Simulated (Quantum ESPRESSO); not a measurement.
# VAu4: magnetism against volume

Aim: follow moments and order energies of VAu4 with volume.

Method: PBE; plane waves with GBRV 1.5 PBE potentials, no spin-orbit coupling, in Quantum ESPRESSO 7.5.

### 1. Starting point

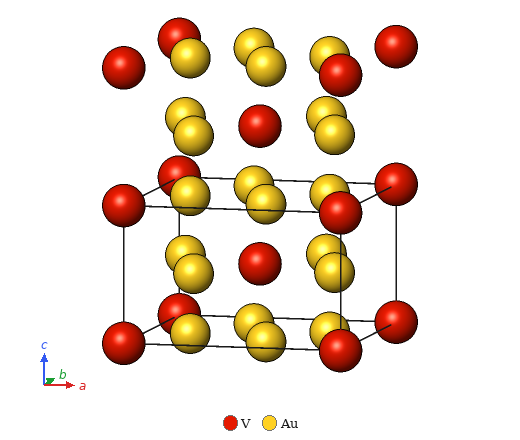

The cell as given, slightly off an axis (vanadium red, gold yellow). 1×1×2 cells are drawn. This picture shows the conventional cell, with its axes. Some periodic images of atoms are drawn too.

Structure file:

```cif
data_structure
_symmetry_space_group_name_H-M 'I4/m'
_symmetry_Int_Tables_number 87
_cell_length_a 6.4911
_cell_length_b 6.4911
_cell_length_c 4.0301
_cell_angle_alpha 90.000
_cell_angle_beta 90.000
_cell_angle_gamma 90.000
_cell_volume 169.80
loop_
_atom_site_label
_atom_site_type_symbol
_atom_site_symmetry_multiplicity
_atom_site_Wyckoff_symbol
_atom_site_fract_x
_atom_site_fract_y
_atom_site_fract_z
_atom_site_occupancy
V1 V 2 a 0.00000 0.00000 0.00000 1
Au1 Au 8 h 0.20474 0.39658 0.00000 1
```

The cell comes from Materials Project 2023-11-01, a database of computed structures, and need not be the stable phase.

### 2. Volume 0.92, ferro +

All lengths scale alike; the factor is that of the volume. Atoms keep their fractional places. Seeded atoms are those given a starting moment.

pw.in

```
&CONTROL
  calculation = 'scf'
  prefix = 'pwscf'
  outdir = './tmp'
  pseudo_dir = './pseudo'
  disk_io = 'nowf'
  tprnfor = .true.
  tstress = .true.
/
&SYSTEM
  ibrav = 0
  celldm(1) = 8
  nat = 5
  ntyp = 2
  ecutwfc = 40
  ecutrho = 280
  nbnd = 39
  occupations = 'smearing'
  smearing = 'fd'
  degauss = 0.00367493
  nspin = 2
  starting_magnetization(1) = 0.1154
  starting_magnetization(2) = 0
/
&ELECTRONS
  conv_thr = 1d-08
  electron_maxstep = 150
  mixing_beta = 0.3
/
ATOMIC_SPECIES
V      50.9415 v_pbe_v1.4.uspp.F.UPF
Au    196.9666 au_pbe_v1.uspp.F.UPF
CELL_PARAMETERS alat
  -0.7456295960723    0.7456295960723    0.4629341779065
   0.7456295960723   -0.7456295960723    0.4629341779065
   0.7456295960723    0.7456295960723   -0.4629341779065
ATOMIC_POSITIONS crystal
V       0.0000000000    0.0000000000    0.0000000000
Au      0.6034164200    0.2047435500    0.8081599700
Au      0.3965835800    0.7952564500    0.1918400300
Au      0.2047435500    0.3965835800    0.6013271300
Au      0.7952564500    0.6034164200    0.3986728700
K_POINTS automatic
8 8 8 0 0 0
```

Started as:

```bash
$ OMP_NUM_THREADS=1 mpirun -n 4 pw.x -nk 4 -in pw.in > pw.out
```

Output:

```text
Program PWSCF v.7.5 starts

     Message from routine setup:
     using ibrav=0 with symmetry is DISCOURAGED, use correct ibrav instead

     K-points division:     npool     =       4
     Subspace diagonalization in iterative solution of the eigenvalue problem:

     bravais-lattice index     =            0
     lattice parameter (alat)  =       8.0000  a.u.
     unit-cell volume          =     527.1030 (a.u.)^3
     number of atoms/cell      =            5
     number of atomic types    =            2
     number of electrons       =        57.00
     number of Kohn-Sham states=           39
     kinetic-energy cutoff     =      40.0000  Ry
     charge density cutoff     =     280.0000  Ry
     scf convergence threshold =      1.0E-08
     mixing beta               =       0.3000
     number of iterations used =            8  plain     mixing
     Exchange-correlation= SLA  PW   PBE  PBE
                           (   1   4   3   4   0   0   0)

     celldm(1)=   8.000000  celldm(2)=   0.000000  celldm(3)=   0.000000
     celldm(4)=   0.000000  celldm(5)=   0.000000  celldm(6)=   0.000000

     crystal axes: (cart. coord. in units of alat)
               a(1) = (  -0.745630   0.745630   0.462934 )
               a(2) = (   0.745630  -0.745630   0.462934 )
               a(3) = (   0.745630   0.745630  -0.462934 )

     reciprocal axes: (cart. coord. in units 2 pi/alat)
               b(1) = ( -0.000000  0.670574  1.080067 )
               b(2) = (  0.670574 -0.000000  1.080067 )
               b(3) = (  0.670574  0.670574  0.000000 )

     PseudoPot. # 1 for V  read from file:
     v_pbe_v1.4.uspp.F.UPF
     Pseudo is Ultrasoft + core correction, Zval = 13.0

     PseudoPot. # 2 for Au read from file:
     au_pbe_v1.uspp.F.UPF
     Pseudo is Ultrasoft + core correction, Zval = 11.0

     atomic species   valence    mass     pseudopotential
     V                13.00    50.94150     V ( 1.00)
     Au               11.00   196.96660     Au( 1.00)

     Starting magnetic structure
     atomic species   magnetization
     V               0.115
     Au              0.000

      8 Sym. Ops., with inversion, found

   Cartesian axes

     site n.     atom                  positions (alat units)
         1        V      tau(   1) = (   0.0000000   0.0000000   0.0000000  )
         2        Au     tau(   2) = (   0.3053257   0.8998503  -0.0000000  )
         3        Au     tau(   3) = (   0.4403039  -0.1542207   0.4629342  )
         4        Au     tau(   4) = (   0.5914089   0.3053257  -0.0000000  )
         5        Au     tau(   5) = (   0.1542207   0.4403039   0.4629342  )

     number of k points=    78  Fermi-Dirac smearing, width (Ry)=  0.0037
                       cart. coord. in units 2pi/alat
        k(    1) = (   0.0000000   0.0000000   0.0000000), wk =   0.0019531
        k(    2) = (   0.0838218   0.0838218   0.0000000), wk =   0.0078125
        k(    3) = (   0.1676436   0.1676436   0.0000000), wk =   0.0078125
        k(    4) = (   0.2514653   0.2514653   0.0000000), wk =   0.0078125
        k(    5) = (  -0.3352871  -0.3352871   0.0000000), wk =   0.0039062
        [... 73 further k-points ...]

     Dense  grid:    41759 G-vectors     FFT dimensions: (  50,  50,  50)

     Smooth grid:    18047 G-vectors     FFT dimensions: (  40,  40,  40)

     Generating pointlists ...
     new r_m :   0.2711 (alat units)  2.1689 (a.u.) for type    1
     new r_m :   0.2685 (alat units)  2.1479 (a.u.) for type    2

     Initial potential from superposition of free atoms

     starting charge      56.9983, renormalised to      57.0000

     negative rho (up, down):  5.219E-04 4.129E-04
     Starting wfcs are   46 randomized atomic wfcs

     Self-consistent Calculation

     iteration #  1     ecut=    40.00 Ry     beta= 0.30
     Davidson diagonalization with overlap
     ethr =  1.00E-02,  avg # of iterations =  3.9

     negative rho (up, down):  2.355E-04 4.505E-04

     total energy              =    -603.73026525 Ry
     estimated scf accuracy    <       3.33956516 Ry

     total magnetization       =     2.01 Bohr mag/cell
     absolute magnetization    =     2.11 Bohr mag/cell

     iteration #  2     ecut=    40.00 Ry     beta= 0.30
     Davidson diagonalization with overlap
     ethr =  5.86E-03,  avg # of iterations =  2.1

     negative rho (up, down):  3.422E-04 5.298E-04

     total energy              =    -604.76675574 Ry
     estimated scf accuracy    <       5.61902244 Ry

     total magnetization       =     0.14 Bohr mag/cell
     absolute magnetization    =     0.16 Bohr mag/cell

     [... further iterations left out ...]

     iteration # 15     ecut=    40.00 Ry     beta= 0.30
     Davidson diagonalization with overlap
     ethr =  6.47E-10,  avg # of iterations =  2.0

     negative rho (up, down):  9.382E-05 1.324E-03

     total energy              =    -605.00377349 Ry
     estimated scf accuracy    <       0.00000012 Ry

     total magnetization       =     1.79 Bohr mag/cell
     absolute magnetization    =     1.98 Bohr mag/cell

     iteration # 16     ecut=    40.00 Ry     beta= 0.30
     Davidson diagonalization with overlap
     ethr =  2.19E-10,  avg # of iterations =  2.0

     negative rho (up, down):  9.378E-05 1.324E-03

     Magnetic moment per site  (integrated on atomic sphere of radius R)
     atom   1 (R=0.271)  charge= 11.4758  magn=  1.6602
     atom   2 (R=0.268)  charge=  9.1144  magn=  0.0064
     atom   3 (R=0.268)  charge=  9.1144  magn=  0.0064
     atom   4 (R=0.268)  charge=  9.1144  magn=  0.0064
     atom   5 (R=0.268)  charge=  9.1144  magn=  0.0064

     End of self-consistent calculation

     Number of k-points >= 100: set verbosity='high' to print the bands.

     the Fermi energy is    17.3038 ev

!    total energy              =    -605.00377354 Ry
     estimated scf accuracy    <          6.8E-09 Ry
     smearing contrib. (-TS)   =      -0.00219035 Ry
     internal energy E=F+TS    =    -605.00158319 Ry

     The total energy is F=E-TS. E is the sum of the following terms:
     one-electron contribution =      -2.41723914 Ry
     hartree contribution      =      64.20215876 Ry
     xc contribution           =    -268.92406428 Ry
     ewald contribution        =    -397.86243853 Ry

     total magnetization       =     1.79 Bohr mag/cell
     absolute magnetization    =     1.98 Bohr mag/cell

     convergence has been achieved in  16 iterations

     negative rho (up, down):  9.378E-05 1.324E-03

     Forces acting on atoms (cartesian axes, Ry/au):

     atom    1 type  1   force =     0.00000000   -0.00000000    0.00000000
     atom    2 type  2   force =     0.00002525   -0.00036954   -0.00000000
     atom    3 type  2   force =    -0.00002525    0.00036954   -0.00000000
     atom    4 type  2   force =     0.00036954    0.00002525    0.00000000
     atom    5 type  2   force =    -0.00036954   -0.00002525   -0.00000000

     Total force =     0.000741     Total SCF correction =     0.000091
     SCF correction compared to forces is large: reduce conv_thr to get better values

     Computing stress (Cartesian axis) and pressure

     negative rho (up, down):  9.378E-05 1.324E-03
          total   stress  (Ry/bohr**3)                   (kbar)     P=      174.10
   0.00118122  -0.00000000   0.00000000          173.76       -0.00        0.00
  -0.00000000   0.00118122  -0.00000000           -0.00      173.76       -0.00
   0.00000000   0.00000000   0.00118806            0.00        0.00      174.77

=------------------------------------------------------------------------------=
   JOB DONE.
=------------------------------------------------------------------------------=
```

Wall time 2.2 min (4 MPI ranks of Arm Neoverse V1, shared host); peak memory 0.7 GiB.

Spin moment in the atom's sphere by atom:

| atom | spin moment in the atom's sphere (μB) |
| --- | --- |
| V1 | 1.66 |
| Au2 | 0.01 |
| Au3 | 0.01 |
| Au4 | 0.01 |
| Au5 | 0.01 |

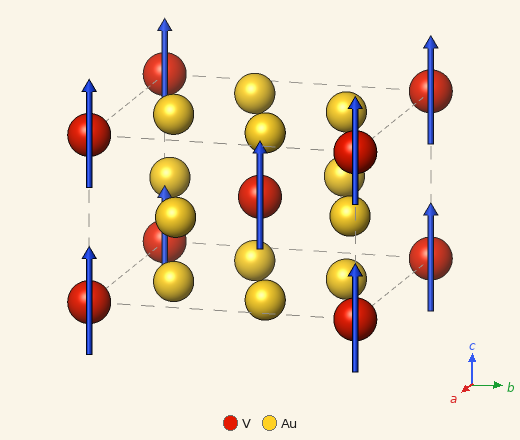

Spin moment in the atom's sphere as arrows, the longest 1.66 μB. Up and down stand for the sign. Arrows give size and sign along the axis of quantisation, drawn up and down the page. Some periodic images of atoms are drawn too.

Numbers from this step:

```
smearing term TS : 0.02980 eV
pressure         : 17.41 GPa
net moment       : 1.791 μB
integrated |m|   : 1.979 μB
final state      : ferromagnetic
```

### 3. Volume 0.92, antiferro q=(0,0,1/2) +-

The wavevector q is in fractions of the reciprocal vectors of the crystal's primitive cell, as the cells of these inputs are built from it; moments change sign between cells as cos(2π q·R).

pw.in

```
&CONTROL
  calculation = 'scf'
  prefix = 'pwscf'
  outdir = './tmp'
  pseudo_dir = './pseudo'
  disk_io = 'nowf'
  tprnfor = .true.
  tstress = .true.
/
&SYSTEM
  ibrav = 0
  celldm(1) = 8
  nat = 10
  ntyp = 3
  ecutwfc = 40
  ecutrho = 280
  nbnd = 72
  occupations = 'smearing'
  smearing = 'fd'
  degauss = 0.00367493
  nspin = 2
  starting_magnetization(1) = 0.1154
  starting_magnetization(2) = -0.1154
  starting_magnetization(3) = 0
/
&ELECTRONS
  conv_thr = 2d-08
  electron_maxstep = 150
  mixing_beta = 0.3
/
ATOMIC_SPECIES
V1     50.9415 v_pbe_v1.4.uspp.F.UPF
V2     50.9415 v_pbe_v1.4.uspp.F.UPF
Au    196.9666 au_pbe_v1.uspp.F.UPF
CELL_PARAMETERS alat
  -0.7456295960723    0.7456295960723    0.4629341779065
   0.7456295960723   -0.7456295960723    0.4629341779065
   1.4912591921422    1.4912591921422   -0.9258683558131
ATOMIC_POSITIONS crystal
V1      0.0000000000    0.0000000000    0.0000000000
V2      0.0000000000    0.0000000000    0.5000000000
Au      0.6034164200    0.2047435500    0.4040799850
Au      0.6034164200    0.2047435500    0.9040799850
Au      0.3965835800    0.7952564500    0.0959200150
Au      0.3965835800    0.7952564500    0.5959200150
Au      0.2047435500    0.3965835800    0.3006635650
Au      0.2047435500    0.3965835800    0.8006635650
Au      0.7952564500    0.6034164200    0.1993364350
Au      0.7952564500    0.6034164200    0.6993364350
K_POINTS automatic
8 8 4 0 0 0
```

Output:

```text
     [... lines left out ...]
Program PWSCF v.7.5 starts
     [... lines left out ...]
     number of atoms/cell      =           10
     [... lines left out ...]
     number of electrons       =       114.00
     number of Kohn-Sham states=           72
     kinetic-energy cutoff     =      40.0000  Ry
     charge density cutoff     =     280.0000  Ry
     scf convergence threshold =      2.0E-08
     [... lines left out ...]
      4 Sym. Ops., with inversion, found
     [... lines left out ...]
     number of k points=    78  Fermi-Dirac smearing, width (Ry)=  0.0037
     [... lines left out ...]
     iteration # 20     ecut=    40.00 Ry     beta= 0.30
     [... lines left out ...]
     Magnetic moment per site  (integrated on atomic sphere of radius R)
     atom   1 (R=0.271)  charge= 11.4853  magn=  1.8903
     atom   2 (R=0.271)  charge= 11.4853  magn= -1.8903
     atom   3 (R=0.268)  charge=  9.1155  magn= -0.0221
     atom   4 (R=0.268)  charge=  9.1155  magn=  0.0220
     atom   5 (R=0.268)  charge=  9.1155  magn=  0.0220
     atom   6 (R=0.268)  charge=  9.1155  magn= -0.0221
     atom   7 (R=0.268)  charge=  9.1157  magn= -0.0023
     atom   8 (R=0.268)  charge=  9.1157  magn=  0.0023
     atom   9 (R=0.268)  charge=  9.1157  magn=  0.0023
     atom  10 (R=0.268)  charge=  9.1157  magn= -0.0023
     [... lines left out ...]
     the Fermi energy is    17.3446 ev
!    total energy              =   -1210.01124468 Ry
     estimated scf accuracy    <       0.00000001 Ry
     smearing contrib. (-TS)   =      -0.00510200 Ry
     [... lines left out ...]
     total magnetization       =    -0.00 Bohr mag/cell
     absolute magnetization    =     4.58 Bohr mag/cell
     convergence has been achieved in  20 iterations
     [... lines left out ...]
     Total force =     0.003994     Total SCF correction =     0.000060
     [... lines left out ...]
          total   stress  (Ry/bohr**3)                   (kbar)     P=      180.31
     [... lines left out ...]
```

Wall time 12 min (4 MPI ranks); peak memory 1.7 GiB; 48 min of CPU time.

Spin moment in the atom's sphere by atom:

| atom | spin moment in the atom's sphere (μB) |
| --- | --- |
| V1 | 1.89 |
| V2 | -1.89 |
| Au3 | -0.02 |
| Au4 | 0.02 |
| Au5 | 0.02 |
| Au6 | -0.02 |
| Au7 | 0.00 |
| Au8 | 0.00 |
| Au9 | 0.00 |
| Au10 | 0.00 |

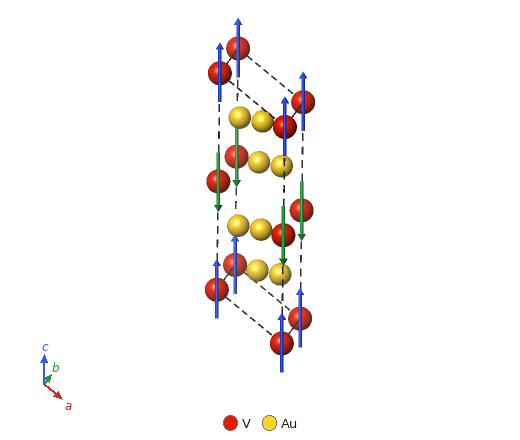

Spin moment in the atom's sphere as arrows, the longest 1.89 μB. Up and down stand for the sign. Arrows give size and sign along the axis of quantisation, drawn up and down the page. The two directions have two colours. Some periodic images of atoms are drawn too.

Read from the output:

| Item | Value |
| --- | --- |
| smearing term TS | 0.06942 eV |
| pressure | 18.03 GPa |
| net moment | 0 μB |
| integrated \|m\| | 4.578 μB |
| final state | antiferromagnetic |

### 4. Volume 0.92, no spin polarisation

pw.in

```
&CONTROL
  calculation = 'scf'
  prefix = 'pwscf'
  outdir = './tmp'
  pseudo_dir = './pseudo'
  disk_io = 'nowf'
  tprnfor = .true.
  tstress = .true.
/
&SYSTEM
  ibrav = 0
  celldm(1) = 8
  nat = 5
  ntyp = 2
  ecutwfc = 40
  ecutrho = 280
  nbnd = 38
  occupations = 'smearing'
  smearing = 'fd'
  degauss = 0.00367493
/
&ELECTRONS
  conv_thr = 1d-08
  electron_maxstep = 150
  mixing_beta = 0.3
/
ATOMIC_SPECIES
V      50.9415 v_pbe_v1.4.uspp.F.UPF
Au    196.9666 au_pbe_v1.uspp.F.UPF
CELL_PARAMETERS alat
  -0.7456295960723    0.7456295960723    0.4629341779065
   0.7456295960723   -0.7456295960723    0.4629341779065
   0.7456295960723    0.7456295960723   -0.4629341779065
ATOMIC_POSITIONS crystal
V       0.0000000000    0.0000000000    0.0000000000
Au      0.6034164200    0.2047435500    0.8081599700
Au      0.3965835800    0.7952564500    0.1918400300
Au      0.2047435500    0.3965835800    0.6013271300
Au      0.7952564500    0.6034164200    0.3986728700
K_POINTS automatic
8 8 8 0 0 0
```

Output:

```text
     [... lines left out ...]
Program PWSCF v.7.5 starts
     [... lines left out ...]
     number of atoms/cell      =            5
     [... lines left out ...]
     number of electrons       =        57.00
     number of Kohn-Sham states=           38
     kinetic-energy cutoff     =      40.0000  Ry
     charge density cutoff     =     280.0000  Ry
     scf convergence threshold =      1.0E-08
     [... lines left out ...]
      8 Sym. Ops., with inversion, found
     [... lines left out ...]
     number of k points=    78  Fermi-Dirac smearing, width (Ry)=  0.0037
     [... lines left out ...]
     iteration # 15     ecut=    40.00 Ry     beta= 0.30
     [... lines left out ...]
     the Fermi energy is    17.4674 ev
!    total energy              =    -604.98566843 Ry
     estimated scf accuracy    <          2.4E-10 Ry
     smearing contrib. (-TS)   =      -0.00477285 Ry
     [... lines left out ...]
     convergence has been achieved in  15 iterations
     [... lines left out ...]
     Total force =     0.010536     Total SCF correction =     0.000034
     [... lines left out ...]
          total   stress  (Ry/bohr**3)                   (kbar)     P=      157.51
     [... lines left out ...]
```

Run time: 65 s. Hardware: 4 MPI ranks; peak memory 0.56 GiB; 4.3 min of CPU time.

This step gave:

```yaml
smearing_term_ts: 0.06494 eV
pressure: 15.75 GPa
final_state: non-magnetic (no spin polarisation)
```

### 5. Volume 1.08, ferro +

Changes to pw.in since step 4:

```diff
@@ -16,3 +16,3 @@
   ecutrho = 280
-  nbnd = 38
+  nbnd = 39
   occupations = 'smearing'
@@ -20,2 +20,5 @@
   degauss = 0.00367493
+  nspin = 2
+  starting_magnetization(1) = 0.1154
+  starting_magnetization(2) = 0
 /
@@ -30,5 +33,5 @@
 CELL_PARAMETERS alat
-  -0.7456295960723    0.7456295960723    0.4629341779065
-   0.7456295960723   -0.7456295960723    0.4629341779065
-   0.7456295960723    0.7456295960723   -0.4629341779065
+  -0.7865658991999    0.7865658991999    0.4883500330924
+   0.7865658991999   -0.7865658991999    0.4883500330924
+   0.7865658991999    0.7865658991999   -0.4883500330924
 ATOMIC_POSITIONS crystal
```

Output:

```text
     [... lines left out ...]
Program PWSCF v.7.5 starts
     [... lines left out ...]
     number of atoms/cell      =            5
     [... lines left out ...]
     number of electrons       =        57.00
     number of Kohn-Sham states=           39
     kinetic-energy cutoff     =      40.0000  Ry
     charge density cutoff     =     280.0000  Ry
     scf convergence threshold =      1.0E-08
     [... lines left out ...]
      8 Sym. Ops., with inversion, found
     [... lines left out ...]
     number of k points=    78  Fermi-Dirac smearing, width (Ry)=  0.0037
     [... lines left out ...]
     iteration # 18     ecut=    40.00 Ry     beta= 0.30
     [... lines left out ...]
     Magnetic moment per site  (integrated on atomic sphere of radius R)
     atom   1 (R=0.286)  charge= 11.5193  magn=  2.1630
     atom   2 (R=0.283)  charge=  9.3793  magn= -0.0079
     atom   3 (R=0.283)  charge=  9.3793  magn= -0.0079
     atom   4 (R=0.283)  charge=  9.3793  magn= -0.0079
     atom   5 (R=0.283)  charge=  9.3793  magn= -0.0079
     [... lines left out ...]
     the Fermi energy is    13.7666 ev
!    total energy              =    -605.02043748 Ry
     estimated scf accuracy    <          7.6E-09 Ry
     smearing contrib. (-TS)   =      -0.00334505 Ry
     [... lines left out ...]
     total magnetization       =     2.27 Bohr mag/cell
     absolute magnetization    =     2.54 Bohr mag/cell
     convergence has been achieved in  18 iterations
     [... lines left out ...]
     Total force =     0.006145     Total SCF correction =     0.000125
     [... lines left out ...]
          total   stress  (Ry/bohr**3)                   (kbar)     P=      -74.86
     [... lines left out ...]
```

Elapsed: 2.6 min, on 4 MPI ranks; peak memory 0.97 GiB.

This step gave:

```yaml
smearing_term_ts: 0.04551 eV
pressure: -7.486 GPa
net_moment: 2.273 μB
integrated_m: 2.538 μB
final_state: ferromagnetic
largest_moment: 2.163 μB
```

[end of part 1 of 2]

[Logs and program files are shortened in this print: banners, set-up blocks, solver, clock and traceback lines can be left out without a mark of their own.]

[Logs are printed without paths, hosts, clocks, repeated set-up lines and the standing remarks that a program may print on its own settings, such as how far it seeks lower states.]

[Hosts, paths, dates, database ids (printed as entryN), source tags and the programs' standing remarks are cut or masked in the printed files.]

[Where a cell is said to come from a database of computed structures, the database is the Materials Project.]
